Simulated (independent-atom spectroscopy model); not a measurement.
# Characterising Ba3WO6 on paper

Ahead of a measurement on Ba3WO6, estimate its fluorescence spectrum, its electron mean free paths, its core-loss edges and its thin-foil X-ray spectrum.

Method: independent atoms, textbook formulas over atomic cross sections; no chemical shifts or fine structure; level and line energies, yields and scattering factors come from tables; computed with independent-atom spectroscopy model, version 2.

**1. What is given**

| Quantity | Value |
| --- | --- |
| formula | Ba3WO6 |
| density | 6.125 g/cm³ (from a DFT-relaxed cell) |
| molar mass | 691.82 g/mol |
| atoms per volume | 53.3 per nm³ |

| element | atoms (%) | mass (%) |
| --- | --- | --- |
| Ba | 30.0 | 59.6 |
| W | 10.0 | 26.6 |
| O | 60.0 | 13.9 |

**2. X-ray fluorescence of a thick sample**

Model: primary fluorescence of a thick sample under monochromatic X-rays (Sherman equation, cascade cross sections of xraylib); no secondary enhancement or detector response; lines over 1 keV and 0.3 percent, close pairs merged; depth is the 1/e depth of the way in and out.

The inputs of this calculation:

```json
{
  "elements": ["Ba", "W", "O"],
  "counts": [3, 1, 6],
  "density": 6.125,
  "photon_energy": 20.216,
  "incidence_angle": 30,
  "take_off_angle": 60
}
```

Units: density in g/cm³, photon_energy in keV, incidence_angle in degrees, take_off_angle in degrees.

The script writes no log. Its result record:

```text
{
  "status": "converged",
  "line_element": ["W", "W", "Ba", "Ba", "Ba", "Ba", "Ba", "Ba", "Ba", "Ba", "W", "W", "W", "W", "W", "W", "W", "W", "W", "W"],
  "line_name": ["Ma1+2", "Mb", "Ll", "Ln", "La1+2", "Lb1", "Lb3+4", "Lb2+15", "Lg1", "Lg2+3", "Ll", "La1+2", "Ln", "Lb4", "Lb6", "Lb1", "Lb3", "Lb2+15", "Lg1", "Lg2+3"],
  "line_energy [keV]": [1.7733, 1.8337, 3.9542, 4.3308, 4.4647, 4.8275, 4.8974, 5.1568, 5.5311, 5.8044, 7.3872, 8.3912, 8.7244, 9.5249, 9.6118, 9.6724, 9.8188, 9.9601, 11.285, 11.646],
  "line_intensity [% of strongest]": [1.987, 0.6802, 0.65111, 0.34063, 22.076, 15.501, 10.27, 4.7354, 1.9287, 1.5881, 3.5936, 100.0, 1.9759, 12.199, 1.4612, 89.707, 16.162, 24.69, 18.587, 7.7315],
  "line_depth [um]": [0.60869, 0.60303, 2.381, 2.9149, 3.1158, 3.6847, 3.798, 4.2319, 2.8362, 2.5648, 3.9357, 5.1264, 5.5469, 6.5794, 6.6927, 6.7717, 6.9629, 7.1476, 7.5388, 7.3036]
}
```

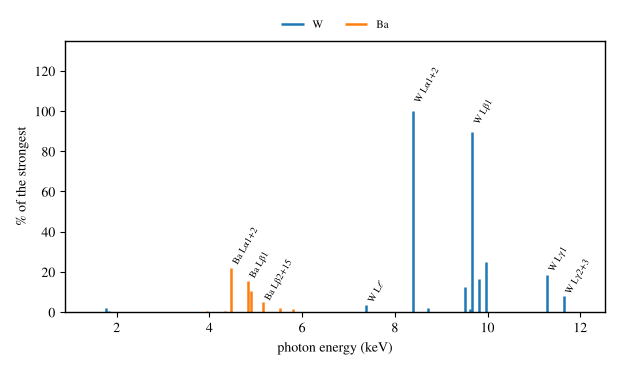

Stick spectrum (XRF); heights are relative areas.

**3. How far electrons travel**

Model: electron mean free paths: inelastic by TPP-2M with the stated gap parameter, elastic and transport from Dirac partial-wave cross sections of free atoms, attenuation length as the inelastic path times 1 - 0.738 albedo.

The inputs of this calculation:

```json
{
  "elements": ["Ba", "W", "O"],
  "counts": [3, 1, 6],
  "density": 6.125,
  "electron_energy": [447.0, 700.0, 1000.0, 1040.0, 1400.0, 2000.0, 3000.0, 8000.0],
  "valence_electrons": 48,
  "tpp_gap_parameter": 0.0
}
```

Units: density in g/cm³, electron_energy in eV, tpp_gap_parameter in eV.

The script writes no log. Its result record:

```text
{
  "status": "converged",
  "inelastic [nm]": [1.1174, 1.5343, 2.0002, 2.0606, 2.5898, 3.4293, 4.7523, 10.717],
  "elastic [nm]": [0.65655, 0.83548, 1.0205, 1.044, 1.2403, 1.5312, 1.9592, 3.6655],
  "transport [nm]": [2.9688, 4.3924, 6.3689, 6.6662, 9.4, 14.542, 24.748, 99.928],
  "albedo": [0.27345, 0.25888, 0.239, 0.23612, 0.216, 0.19082, 0.16109, 0.096859],
  "attenuation_length [nm]": [0.89189, 1.2411, 1.6474, 1.7015, 2.1769, 2.9463, 4.1873, 9.951],
  "plasmon_energy [eV]": 18.772
}
```

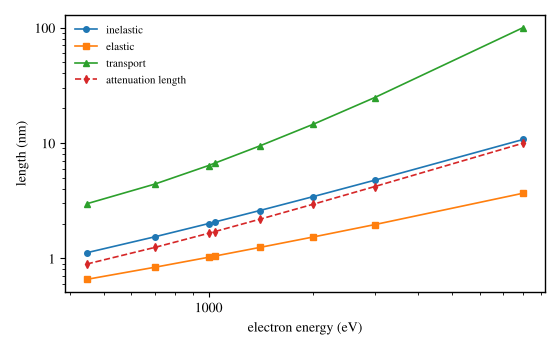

Mean free paths and the attenuation length against electron energy.

**4. Energy-loss signals**

Model: core-loss signal of a thin specimen = atoms x partial cross section (first Born, Dirac-Hartree-Slater continuum), each subshell from its own tabulated edge; single scattering, no white lines; K, p, d and f edges from 35 to 3200 eV, the lower partner alone where a pair is split widely.

The inputs of this calculation:

```json
{
  "elements": ["Ba", "W", "O"],
  "counts": [3, 1, 6],
  "density": 6.125,
  "beam_energy": 300,
  "collection_angle": 10,
  "window": 100
}
```

Units: density in g/cm³, beam_energy in keV, collection_angle in mrad, window in eV.

The script writes no log. Its result record:

```text
{
  "status": "converged",
  "edge_element": ["W", "Ba", "Ba", "W", "W", "O", "Ba", "Ba", "W", "W"],
  "edge_name": ["O23", "N45", "N23", "N45", "N3", "K", "M45", "M3", "M5", "M3"],
  "edge_energy [eV]": [36.8, 89.9, 178.6, 243.5, 423.6, 532.0, 780.5, 1063.0, 1809.0, 2281.0],
  "edge_cross_section [b]": [118010.0, 45407.0, 4951.2, 3191.8, 929.46, 1288.5, 3959.6, 284.24, 219.78, 42.253],
  "edge_signal [% of strongest]": [86.63, 100.0, 10.904, 2.3431, 0.68232, 5.6752, 8.7204, 0.62599, 0.16134, 0.031018]
}
```

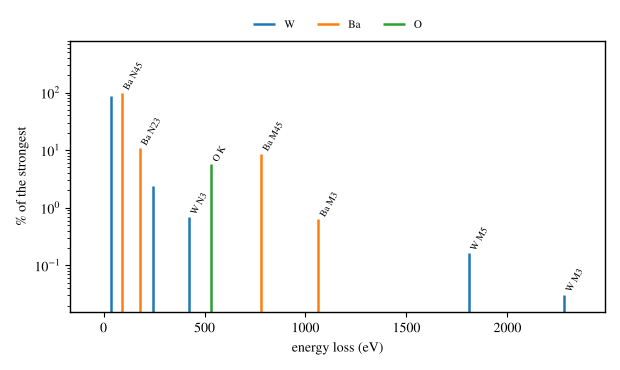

Stick spectrum (EELS), without widths or background.

**5. X-ray lines from a thin foil**

Model: thin-foil X-ray emission: photons = atoms x relativistic binary-encounter-Bethe cross section (averaged denominator) with Coster-Kronig feeding x tabulated yield and branching; no absorption or detector response; main K, L (from Ca) and M (from Gd) lines over 0.5 percent, close pairs merged.

The inputs of this calculation:

```json
{
  "elements": ["Ba", "W", "O"],
  "counts": [3, 1, 6],
  "density": 6.125,
  "beam_energy": 300.0,
  "range_end": 40
}
```

Units: density in g/cm³, beam_energy in keV, range_end in keV.

The script writes no log. Its result record:

```text
{
  "status": "converged",
  "line_element": ["O", "W", "W", "Ba", "Ba", "Ba", "Ba", "Ba", "Ba", "Ba", "Ba", "Ba", "W", "W", "W", "W", "W", "W", "W", "W", "Ba", "Ba", "Ba", "Ba"],
  "line_name": ["Ka1+2", "Ma1+2", "Mb", "Ll", "Ln", "La1+2", "Lb1", "Lb3+4", "Lb6", "Lb2+15", "Lg1", "Lg2+3", "Ll", "La1+2", "Lb4", "Lb1", "Lb3", "Lb2+15", "Lg1", "Lg2+3", "Ka2", "Ka1", "Kb1+3", "Kb2"],
  "line_energy [keV]": [0.5249, 1.7733, 1.8337, 3.9542, 4.3308, 4.4647, 4.8275, 4.8974, 4.994, 5.1568, 5.5311, 5.8044, 7.3872, 8.3912, 9.5249, 9.6724, 9.8188, 9.9601, 11.285, 11.646, 31.817, 32.194, 36.353, 37.257],
  "line_intensity [% of strongest]": [100.0, 55.0, 17.357, 3.6277, 1.1664, 93.991, 41.989, 16.586, 0.81442, 14.845, 6.7875, 3.7978, 1.5957, 34.089, 2.3229, 15.377, 2.9081, 6.0366, 2.8619, 1.3263, 7.9783, 14.722, 4.3332, 0.92554]
}
```

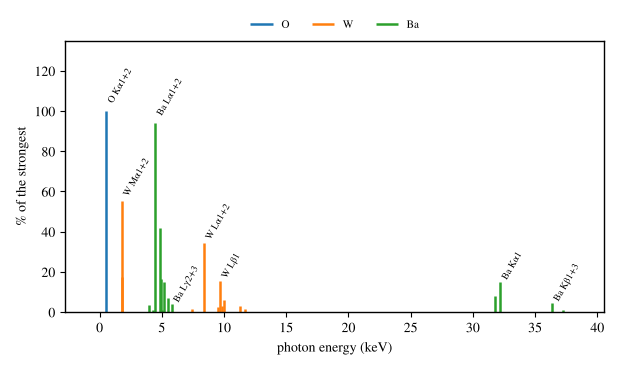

Stick spectrum (EDX), without widths or background.

**6. Results**

| quantity | value |
| --- | --- |
| strongest fluorescence line | W Lα1+2, 8.391 keV |
| depth of that line | 5.13 μm |
| inelastic path at 1000 eV | 2.00 nm |
| attenuation length there | 1.65 nm |
| free-electron plasmon energy | 18.8 eV |
| strongest loss edge | Ba N45, 89.90 eV |
| strongest thin-foil line | O Kα1+2, 0.5249 keV |

The strongest feature of the fluorescence is W Lα1+2 at 8.391 keV. With 10 % of the atoms, W carries 83 % of the listed signal. W Lβ1 follows closely at 90 %. O shows nothing within the model's range and threshold. Three attenuation lengths at 1000 eV make 4.9 nm, the depth that gives 95 % of the signal at normal exit. Above that the inelastic path grows about as energy to the power 0.81. With the gap parameter at zero the paths are too short if the compound is an insulator. In the loss spectrum the strongest is Ba N45 at 89.90 eV; Ba gives 56 % of the summed signal with 30 % of the atoms. W O23 follows closely at 87 %. Giant resonances, which reshape such edges, are outside the model. The strongest feature of the thin-foil spectrum is O Kα1+2 at 0.5249 keV. With 30 % of the atoms, Ba carries 47 % of the listed signal. Ba Lα1+2 follows closely at 94 %. Independent atoms give no chemical shifts, near-edge structure or detector effects.
